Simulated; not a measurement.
# How the atoms of BaO vibrate

BaO (space group P6₃/mmc, No. 194), with a = 3.703 Å and c = 6.472 Å. The arrows show how the atoms move in three of the vibrations at the zone centre; half a period later all arrows turn round. Modes computed with LDA by linear response (a plane-wave cutoff of 420 eV and 9 × 9 × 4 k-points), at the computed lattice constants.

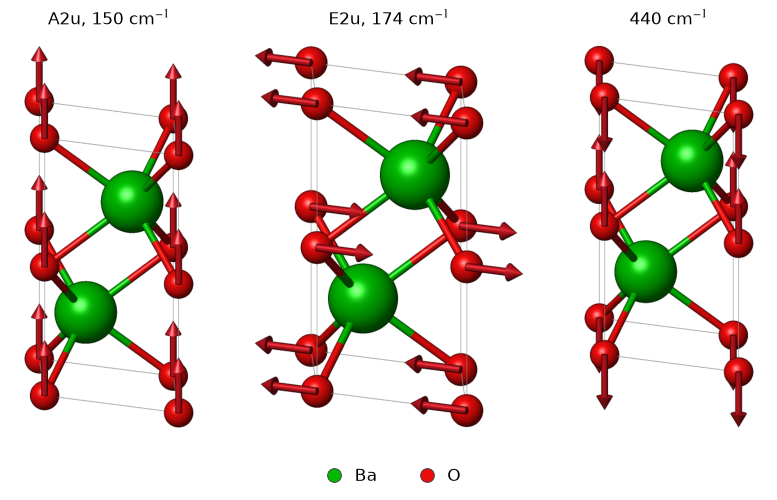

The A2u mode at 150 cm⁻¹: O has 90 % of the kinetic energy. The E2u mode at 174 cm⁻¹ is twofold, so the motion can also point elsewhere; in it the Ba atoms stay at rest and the O atoms move. The mode at 440 cm⁻¹: only O atoms move. The electric field that a polar vibration sets up near the zone centre splits off a longitudinal mode at a higher frequency, which isn't drawn here.

BaO normally takes another structure (Fm3̄m).

Run time: 9.3 min on 4 threads of Arm Neoverse N1, shared host (DFPT phonons and Raman tensors, LDA, BaO, 4 atoms, k-mesh 9×9×4, cutoff 420 eV).
